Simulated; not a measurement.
# Diffusion barrier of Sn in TiAl

How high is the barrier in TiAl when Sn trades places with a neighbouring Ti vacancy? Supercell of 16 sites; relaxed ends, then a climbing-image band.

Program: an electronic-structure code. Level of theory: DFT PBE, scalar-relativistic, plane waves, PAW. These are calculated values, not measurements.

1 further run of the same task is left out (set aside as unsound or not needed).

### Step 1. The starting structure

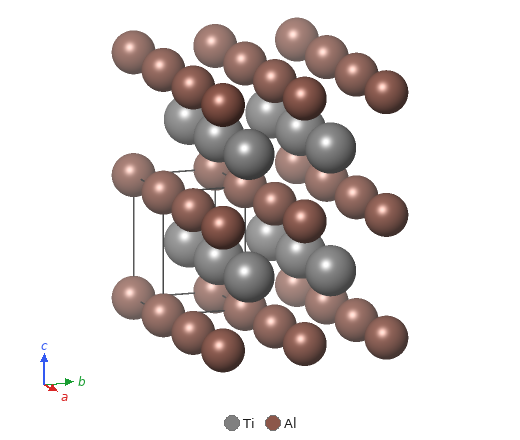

The starting structure, seen slightly off an axis (titanium grey, aluminium brown). 3×2×2 cells are drawn. Atoms on the faces are drawn again on the opposite ones.

Structure file:

```xyz
2
Lattice="2.8216 0.0000 0.0000 0.0000 2.8216 0.0000 0.0000 0.0000 4.0783" Properties=species:S:1:pos:R:3 pbc="T T T"
Ti    1.4108    1.4108    2.0391
Al    0.0000    0.0000    0.0000
```

It goes back to an entry of the Materials Project, which need not be the stable form.

This cell was relaxed beforehand with the same method: volume 16.23 Å³/atom, gap on the mesh none (metal).

### Step 2. Relaxing the first end

The supercell's rows are 0 2 -1; -2 0 1; 2 0 1 in vectors of the relaxed cell. Atom 1 is the Sn that will move.

input.yaml

```yaml
crystal:
  lattice:
    - [0.0, 5.6432814774, -4.078274214]
    - [-5.6432814774, 0.0, 4.078274214]
    - [5.6432814774, 0.0, 4.078274214]
  atoms:
    - { symbol: Sn, position: [0.25, 0.0, 0.75] }
    - { symbol: Ti, position: [0.25, 0.25, 0.5] }
    - { symbol: Ti, position: [0.25, 0.75, 0.0] }
    - { symbol: Ti, position: [0.75, 0.5, 0.75] }
    - { symbol: Ti, position: [0.75, 0.0, 0.25] }
    - { symbol: Ti, position: [0.25, 0.5, 0.25] }
    - { symbol: Ti, position: [0.75, 0.25, 0.0] }
    - { symbol: Al, position: [0.0, 0.5, 0.5] }
    - { symbol: Al, position: [0.5, 0.25, 0.25] }
    - { symbol: Al, position: [0.0, 0.75, 0.25] }
    - { symbol: Al, position: [0.0, 0.25, 0.75] }
    - { symbol: Al, position: [0.5, 0.0, 0.5] }
    - { symbol: Al, position: [0.5, 0.5, 0.0] }
    - { symbol: Al, position: [0.0, 0.0, 0.0] }
    - { symbol: Al, position: [0.5, 0.75, 0.75] }
basis:
  ecutwfc: 420
  xc_grid: 2
kpoints:
  mp_grid: { grid: [4, 4, 4], shift: [0.5, 0.5, 0.5] }
hamiltonian:
  xc: pbe
scf:
  occupations: { method: gaussian, width: 0.1 }
output:
  forces: true
  stress: false
  eigenvalues: true
  write_density: true
  write_potential: true
  elf: true
  volumetric_format: npy
relax:
  adjacent_minimum: "off"
  f_tol: 0.02
  max_steps: 60
```

Command:

```
$ dft run input.yaml --threads 4 --pin off --max-ram 10240MiB --backend cpu --events-out ev --progress --plain --runs-dir out
```

The program printed (excerpt; [...] marks lines left out):

```text
Warning: RAYON_NUM_THREADS=4 ignored (pool sized by the plan → 4); use --threads N
[...]
Pseudopotentials: kind: paw
Pseudopotential: Sn, paw, valence charge 14, recommended cutoff 420 eV (normal), Sn.paw
Pseudopotential: Ti, paw, valence charge 12, recommended cutoff 420 eV (normal), Ti.paw
Pseudopotential: Al, paw, valence charge 3, recommended cutoff 420 eV (normal), Al.paw
Functional definition: PBE
[...]
Crystal: 15 atoms, lattice volume = 259.759 Å³
Basis set: ecut = 420 eV, 5097 PW (Γ), exchange–correlation on 96×96×96 points (8 copies of the dense FFT grid, shifted against one another)
Bands: 70, of which v1, the nominal top of the filled ones, is band 55 counted from 1 (54 counted from 0)
Symmetry: 4 space group operations
Space group: Fmm2 (ITA 42), of the structure as read, at distance tolerance 6.4e-5 Å
k-points: 15 of 64 (time reversal used)
[...]
SCF iter   1: F=—  HF=-25325.641476 eV  |F-HF|=—  |Δ(HF+E_count)|=         —  Δρ=6.73e-3  dr2=2.81e-1  ethr=1.77e-3  ⟨swp⟩=6.9  Hψ=4727  notcnv=0
[...]
relax step   1: F+E_penalty+E_count = -25325.62376146 eV  Δ(F+E_penalty+E_count) = +0.000e0 eV  max|allowed force component| = 9.462e-1 eV/Å  Δτ_max = 0.0000 Å  (7 SCF iters, dr2 threshold 1.00e-5 eV, accepted)
[...]
relax step   3: F+E_penalty+E_count = -25326.15833360 eV  Δ(F+E_penalty+E_count) = -8.162e-2 eV  max|allowed force component| = 1.699e-1 eV/Å  Δτ_max = 0.1415 Å  (6 SCF iters, dr2 threshold 9.20e-6 eV, accepted)
[...]
relax step   4: F+E_penalty+E_count = -25326.15263097 eV  Δ(F+E_penalty+E_count) = +5.703e-3 eV  max|allowed force component| = 4.481e-1 eV/Å  Δτ_max = 0.0873 Å  (6 SCF iters, dr2 threshold 4.75e-6 eV, rejected (line search))
[...]
SCF iter   5: F=—  HF=-25326.170131 eV  |F-HF|=—  |Δ(HF+E_count)|=   3.90e-5  Δρ=2.14e-5  dr2=2.03e-6  ethr=1.56e-8  ⟨swp⟩=2.0  Hψ=1507  notcnv=0  defer=91
```

### Step 3. The output, continued: Sn on a Ti site beside a Ti vacancy, charge +0, atoms relaxed

Output, continued (excerpt; [...] marks lines left out):

```text
SCF iter   6: F=—  HF=-25326.170131 eV  |F-HF|=—  |Δ(HF+E_count)|=   1.47e-7  Δρ=9.36e-6  dr2=3.76e-7  ethr=1.85e-9  ⟨swp⟩=2.4  Hψ=1593  notcnv=0  defer=91
[...]
relax step   5: F+E_penalty+E_count = -25326.17013061 eV  Δ(F+E_penalty+E_count) = -1.180e-2 eV  max|allowed force component| = 2.718e-2 eV/Å  Δτ_max = 0.0426 Å  (7 SCF iters, accepted)
[...]
relax step   6: F+E_penalty+E_count = -25326.17040937 eV  Δ(F+E_penalty+E_count) = -2.788e-4 eV  max|allowed force component| = 9.318e-3 eV/Å  Δτ_max = 0.0118 Å  (6 SCF iters, accepted)
SCF converged after 6 iterations
Free energy (F): -25326.170409 eV
[...]
E sigma→0 (E₀):  -25326.148030 eV
Entropy (-TS):   -0.044760 eV (-2.984 meV/atom)
Fermi energy:    10.226879 eV
[...]
--- Forces (eV/Å), atoms counted from 1 ---
  atom   1  Sn     0.00000000     0.00210825     0.00000000
  atom   2  Ti    -0.00153243     0.00931848     0.00000000
[...]
    - { symbol: Ti, position: [0.7564195897075141, 0.00013995251884132975, 0.25627963718867286] }
    - { symbol: Ti, position: [0.25871985361048205, 0.504359926805241, 0.254359926805241] }
    - { symbol: Ti, position: [0.7142857740271011, 0.2321428870135506, -0.017857112986449403] }
    - { symbol: Al, position: [0.002254181149466132, 0.4777623511944816, 0.48523387351855457] }
    - { symbol: Al, position: [0.5098382611660196, 0.2626857984819433, 0.26301768193927577] }
    - { symbol: Al, position: [0.002254181149466132, 0.7352338735185544, 0.2277623511944818] }
    - { symbol: Al, position: [0.002254181149466132, 0.27449182995498445, 0.7670203076309114] }
    - { symbol: Al, position: [0.5098382611660196, -0.002847537315923708, 0.4968205792267438] }
    - { symbol: Al, position: [0.5098382611660196, 0.5130176819392758, 0.012685798481943367] }
    - { symbol: Al, position: [0.0022541811494661314, 0.017020307630911544, 0.024491829954984477] }
    - { symbol: Al, position: [0.5098382611660196, 0.7468205792267438, 0.7471524626840763] }
```

Wall time 65 s (4 threads of Arm Neoverse V1, shared host); peak memory 0.83 GiB.

Relaxation path:

```
step  energy from step 1 (eV/cell)  largest force component (eV/Å)
   1                        0.0000                          0.9462
   2                       -0.4530                          0.3837
   3                       -0.5346                          0.1699
  4x                       -0.5289                          0.4481
   5                       -0.5464                          0.0272
   6                       -0.5466                          0.0093
```

Step 1 is the start. 1 step was tried and not accepted (4; marked x where the table lists them).

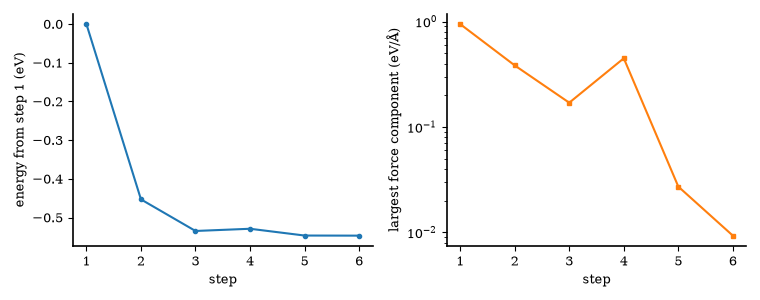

Energy and largest force along the relaxation.

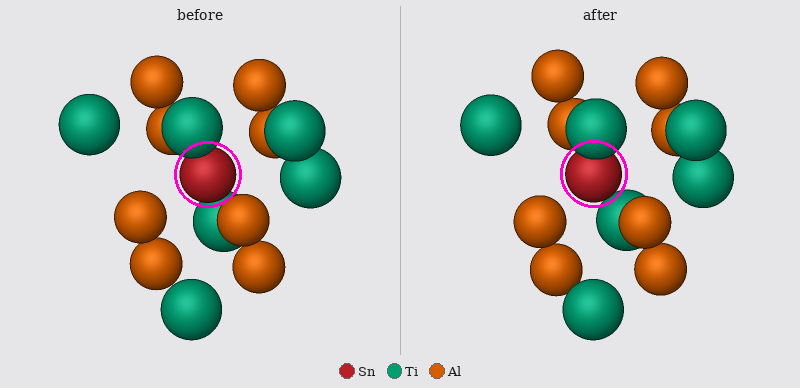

The structure before (left) and after (right), drawn at the same scale. Each atom of the cell is drawn once, at one copy chosen for all pictures, so bonds across the cell's faces may be missing.

Largest move: Sn1, 0.39 Å.

The maps below use the cell's axes, with the origin moved to put the defect at the centre.

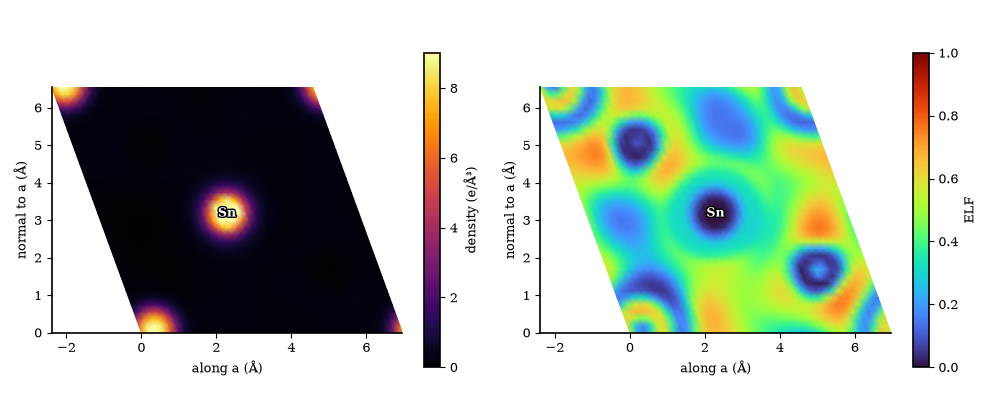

Density (left) and ELF (right) in a lattice plane of the grid's cell (edges 6.96 and 6.96 Å, at 0.508 of the third edge), which holds Sn. Only atoms in the plane are labelled; the density scale stops at 9.01 e/Å³. Both are smooth fields of the valence electrons: close to the nuclei they are not physical.

Outside the cores ELF peaks at 0.81 on the Al–Al line, 1.3 Å from Al; 0.45 beside Sn, off the lines to its neighbours, 1.5 Å from Sn.

### Step 4. The cell after the jump, relaxed

Sn now sits on the site that was empty.

Changes to input.yaml since step 2:

```diff
@@ -6,3 +6,3 @@
   atoms:
-    - { symbol: Sn, position: [0.25, 0.0, 0.75] }
+    - { symbol: Sn, position: [-0.25, -0.25, 0.5] }
     - { symbol: Ti, position: [0.25, 0.25, 0.5] }
```

Command:

```
$ dft run input.yaml --threads 4 --pin off --max-ram 10240MiB --backend cpu --events-out ev --progress --plain --runs-dir out
```

The program printed (excerpt; [...] marks lines left out):

```text
Warning: RAYON_NUM_THREADS=4 ignored (pool sized by the plan → 4); use --threads N
[...]
[... 5 set-up lines as earlier in the session ...]
[...]
Crystal: 15 atoms, lattice volume = 259.759 Å³
Basis set: ecut = 420 eV, 5097 PW (Γ), exchange–correlation on 96×96×96 points (8 copies of the dense FFT grid, shifted against one another)
Bands: 70, of which v1, the nominal top of the filled ones, is band 55 counted from 1 (54 counted from 0)
[... 2 set-up lines as earlier in the session ...]
k-points: 15 of 64 (time reversal used)
[...]
SCF iter   1: F=—  HF=-25325.641343 eV  |F-HF|=—  |Δ(HF+E_count)|=         —  Δρ=6.74e-3  dr2=2.82e-1  ethr=1.77e-3  ⟨swp⟩=6.9  Hψ=4703  notcnv=0
[...]
relax step   1: F+E_penalty+E_count = -25325.62376146 eV  Δ(F+E_penalty+E_count) = +0.000e0 eV  max|allowed force component| = 9.462e-1 eV/Å  Δτ_max = 0.0000 Å  (7 SCF iters, dr2 threshold 1.00e-5 eV, accepted)
[...]
relax step   4: F+E_penalty+E_count = -25326.15263136 eV  Δ(F+E_penalty+E_count) = +5.702e-3 eV  max|allowed force component| = 4.481e-1 eV/Å  Δτ_max = 0.0873 Å  (6 SCF iters, dr2 threshold 4.75e-6 eV, rejected (line search))
[...]
relax step   5: F+E_penalty+E_count = -25326.17013060 eV  Δ(F+E_penalty+E_count) = -1.180e-2 eV  max|allowed force component| = 2.718e-2 eV/Å  Δτ_max = 0.0426 Å  (7 SCF iters, accepted)
SCF iter   1: F=—  HF=-25326.170659 eV  |F-HF|=—  |Δ(HF+E_count)|=         —  Δρ=5.23e-4  dr2=1.47e-3  ethr=1.99e-5  ⟨swp⟩=2.0  Hψ=1844  notcnv=0  defer=61
```

### Step 5. The log goes on: Sn after trading places with the vacancy, charge +0, atoms relaxed

The log, continued (excerpt; [...] marks lines left out):

```text
[...]
SCF iter   2: F=—  HF=-25326.170526 eV  |F-HF|=—  |Δ(HF+E_count)|=   1.33e-4  Δρ=2.75e-4  dr2=4.25e-4  ethr=1.34e-6  ⟨swp⟩=1.0  Hψ=1215  notcnv=0  defer=61
[...]
SCF iter   6: F=-25326.170409 eV  HF=-25326.170409 eV  |F-HF|=5.15e-9  |Δ(HF+E_count)|=   2.52e-9  Δρ=1.48e-6  dr2=7.45e-9  ethr=5.18e-11  ⟨swp⟩=12.2  Hψ=7067  notcnv=0
[...]
relax step   6: F+E_penalty+E_count = -25326.17040937 eV  Δ(F+E_penalty+E_count) = -2.788e-4 eV  max|allowed force component| = 9.318e-3 eV/Å  Δτ_max = 0.0118 Å  (6 SCF iters, accepted)
SCF converged after 6 iterations
Free energy (F): -25326.170409 eV
[...]
E sigma→0 (E₀):  -25326.148030 eV
Entropy (-TS):   -0.044760 eV (-2.984 meV/atom)
Fermi energy:    10.226879 eV
[...]
--- Forces (eV/Å), atoms counted from 1 ---
  atom   1  Sn     0.00000000    -0.00210831     0.00000000
  atom   2  Ti    -0.00281460     0.00720562     0.00000000
[...]
    - { symbol: Ti, position: [0.7323839116107539, -0.014841974320228768, 0.24722588593098274] }
    - { symbol: Ti, position: [0.2857141994156014, 0.5178570997078007, 0.2678570997078007] }
    - { symbol: Ti, position: [0.7412801729584072, 0.24564008647920363, -0.004359913520796371] }
    - { symbol: Al, position: [-0.0022541796071501047, 0.47550817669401224, 0.4829796977311587] }
    - { symbol: Al, position: [0.4901617384300615, 0.23698231195515038, 0.2373141947893386] }
    - { symbol: Al, position: [-0.0022541796071501047, 0.7329796977311587, 0.2255081766940123] }
    - { symbol: Al, position: [-0.002254179607150105, 0.27223764369883763, 0.764766122661691] }
    - { symbol: Al, position: [0.4901617384300615, 0.0031794264749110904, 0.5028475436407229] }
    - { symbol: Al, position: [0.4901617384300615, 0.4873141947893385, -0.013017688044849535] }
    - { symbol: Al, position: [-0.002254179607150105, 0.01476612266169114, 0.022237643698837604] }
    - { symbol: Al, position: [0.4901617384300615, 0.7528475436407229, 0.7531794264749111] }
```

Run time: 64 s. Hardware: 4 threads of Arm Neoverse V1, shared host; peak memory 0.84 GiB.

The steps of the relaxation:

```
step  energy from step 1 (eV/cell)  largest force component (eV/Å)
   1                        0.0000                          0.9462
   2                       -0.4530                          0.3837
   3                       -0.5346                          0.1699
  4x                       -0.5289                          0.4481
   5                       -0.5464                          0.0272
   6                       -0.5466                          0.0093
```

Step 1 is the start. 1 step was tried and not accepted (4; marked x where the table lists them).

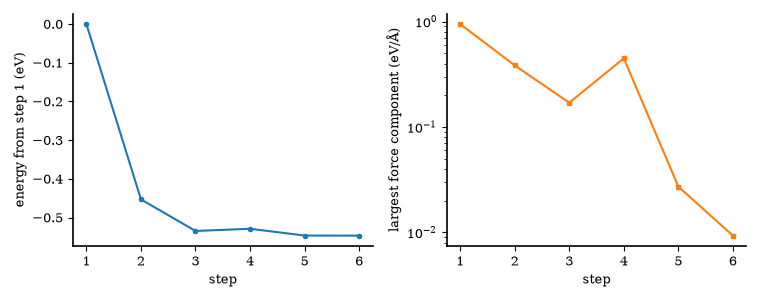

How energy and force went from step to step.

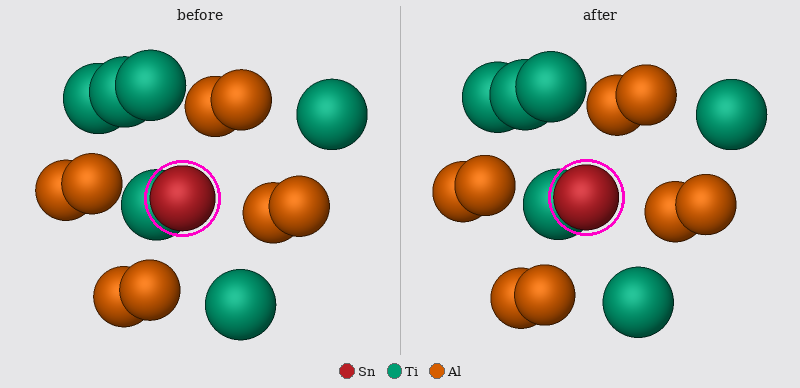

The structure before (left) and after (right), drawn at the same scale. Each atom of the cell is drawn once, at one copy chosen for all pictures, so bonds across the cell's faces may be missing.

Largest move: Sn1, 0.39 Å.

The maps below use the cell's axes, with the origin moved to put the defect at the centre.

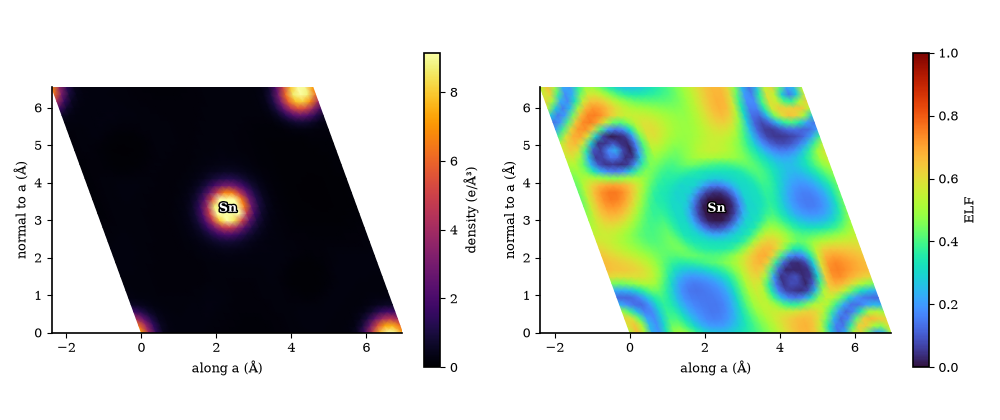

Density (left) and ELF (right) in a lattice plane of the grid's cell (edges 6.96 and 6.96 Å, at 0.499 of the third edge), which holds Sn. Only atoms in the plane are labelled; the density scale stops at 9.14 e/Å³. Both are smooth fields of the valence electrons: close to the nuclei they are not physical.

The highest ELF values outside the cores: 0.81 on the Al–Al line, 1.3 Å from Al; 0.45 beside Sn, off the lines to its neighbours, 1.5 Å from Sn.

### Step 6. Nudged elastic band, a jump of 2.04 Å

The two ends are the relaxed cells above.

input.yaml

```yaml
crystal:
  lattice:
    - [0.0, 5.6432814774, -4.078274214]
    - [-5.6432814774, 0.0, 4.078274214]
    - [5.6432814774, 0.0, 4.078274214]
  atoms:
    - { symbol: Sn, position: [0.1805532326, -0.0347233837, 0.7152766163] }
    - { symbol: Ti, position: [0.2676160955, 0.2527741117, 0.5148419838] }
    - { symbol: Ti, position: [0.2676160955, 0.7648419838, 0.0027741117] }
    - { symbol: Ti, position: [0.7564195897, 0.5062796372, 0.7501399525] }
    - { symbol: Ti, position: [0.7564195897, 0.0001399525, 0.2562796372] }
    - { symbol: Ti, position: [0.2587198536, 0.5043599268, 0.2543599268] }
    - { symbol: Ti, position: [0.714285774, 0.232142887, -0.017857113] }
    - { symbol: Al, position: [0.0022541811, 0.4777623512, 0.4852338735] }
    - { symbol: Al, position: [0.5098382612, 0.2626857985, 0.2630176819] }
    - { symbol: Al, position: [0.0022541811, 0.7352338735, 0.2277623512] }
    - { symbol: Al, position: [0.0022541811, 0.27449183, 0.7670203076] }
    - { symbol: Al, position: [0.5098382612, -0.0028475373, 0.4968205792] }
    - { symbol: Al, position: [0.5098382612, 0.5130176819, 0.0126857985] }
    - { symbol: Al, position: [0.0022541811, 0.0170203076, 0.02449183] }
    - { symbol: Al, position: [0.5098382612, 0.7468205792, 0.7471524627] }
basis:
  ecutwfc: 420
  xc_grid: 2
kpoints:
  mp_grid: { grid: [4, 4, 4], shift: [0.5, 0.5, 0.5] }
hamiltonian:
  xc: pbe
scf:
  occupations: { method: gaussian, width: 0.1 }
output:
  forces: true
neb:
  images: 5
  f_tol: 0.05
  max_iterations: 70
  order_check: false
  final_atoms:
    - { symbol: Sn, position: [-0.1805532616, -0.2152766308, 0.5347233692] }
    - { symbol: Ti, position: [0.2435804153, 0.2437203702, 0.4998600451] }
    - { symbol: Ti, position: [0.2435804153, 0.7498600451, -0.0062796298] }
    - { symbol: Ti, position: [0.7323839116, 0.4972258859, 0.7351580257] }
    - { symbol: Ti, position: [0.7323839116, -0.0148419743, 0.2472258859] }
    - { symbol: Ti, position: [0.2857141994, 0.5178570997, 0.2678570997] }
    - { symbol: Ti, position: [0.741280173, 0.2456400865, -0.0043599135] }
    - { symbol: Al, position: [-0.0022541796, 0.4755081767, 0.4829796977] }
    - { symbol: Al, position: [0.4901617384, 0.236982312, 0.2373141948] }
    - { symbol: Al, position: [-0.0022541796, 0.7329796977, 0.2255081767] }
    - { symbol: Al, position: [-0.0022541796, 0.2722376437, 0.7647661227] }
    - { symbol: Al, position: [0.4901617384, 0.0031794265, 0.5028475436] }
    - { symbol: Al, position: [0.4901617384, 0.4873141948, -0.013017688] }
    - { symbol: Al, position: [-0.0022541796, 0.0147661227, 0.0222376437] }
    - { symbol: Al, position: [0.4901617384, 0.7528475436, 0.7531794265] }
```

Command:

```
$ dft run input.yaml --threads 4 --pin off --max-ram 10240MiB --backend cpu --events-out ev --progress --plain --runs-dir out
```

The program printed (excerpt; [...] marks lines left out):

```text
Warning: neb: disabling space-group detection — the band's intermediate images generally break the endpoint symmetry, so no spatial operation reduces the k-mesh or symmetrises the density, except that a semilocal band can use its path's symmetry ahead of convergence; time reversal is [...]
Warning: RAYON_NUM_THREADS=4 ignored (pool sized by the plan → 4); use --threads N
[...]
[... 5 set-up lines as earlier in the session ...]
[...]
parallel-image band execution: 4 concurrent image workers
NEB image 0
Crystal: 15 atoms, lattice volume = 259.759 Å³
Basis set: ecut = 420 eV, 5097 PW (Γ), exchange–correlation on 96×96×96 points (8 copies of the dense FFT grid, shifted against one another)
Bands: 70, of which v1, the nominal top of the filled ones, is band 55 counted from 1 (54 counted from 0)
Symmetry: 1 space group operations
k-points: 32 of 64 (time reversal used)
[...]
SCF iter   1: F=—  HF=-25326.179423 eV  |F-HF|=—  |Δ(HF+E_count)|=         —  Δρ=4.86e-3  dr2=1.33e-1  ethr=1.77e-3  ⟨swp⟩=7.1  Hψ=10040  notcnv=0
[...]
NSCF: frozen V_eff on 32 k-points
NEB image 6
[...]
NSCF: frozen V_eff on 32 k-points
NEB end point (image 0): max|allowed force component| = 9.318e-3 eV/Å (the criterion of neb.relax_end_points is 1.000e-2)
NEB end point (image 6): max|allowed force component| = 9.318e-3 eV/Å (the criterion of neb.relax_end_points is 1.000e-2)
NEB image 1
[...]
NEB image 2
[...]
NEB image 3
[...]
SCF iter   6: F=—  HF=-25325.636468 eV  |F-HF|=—  |Δ(HF+E_count)|=   7.42e-5  Δρ=2.53e-5  dr2=2.34e-6  ethr=1.94e-8  ⟨swp⟩=2.3  Hψ=2879  notcnv=0  defer=4
```

### Step 7. The output, continued: climbing-image band for the jump of Sn by 2.04 Å

The log, continued (excerpt; [...] marks lines left out):

```text
SCF iter   7: F=—  HF=-25325.636468 eV  |F-HF|=—  |Δ(HF+E_count)|=   3.47e-7  Δρ=7.53e-6  dr2=2.75e-7  ethr=2.13e-9  ⟨swp⟩=2.0  Hψ=2808  notcnv=0  defer=4
[...]
NEB image 4
[...]
NEB image 5
[...]
NEB iter   1: max|band force component| = 5.567e-1 eV/Å  barrier→ = 0.5339 eV  barrier← = 0.5339 eV  Δτ_max = 0.1159 Å  (56 SCF iters)
[...]
NEB iter   2: max|band force component| = 2.652e-1 eV/Å  barrier→ = 0.4252 eV  barrier← = 0.4252 eV  CI = image 3  Δτ_max = 0.0379 Å  (40 SCF iters)
NEB image 1
[...]
SCF iter   6: F=-25326.073562 eV  HF=-25326.073563 eV  |F-HF|=3.31e-8  |Δ(HF+E_count)|=   1.01e-7  Δρ=4.40e-6  dr2=8.23e-8  ethr=9.09e-11  ⟨swp⟩=5.0  Hψ=7578  notcnv=0
```

[end of part 1 of 2]
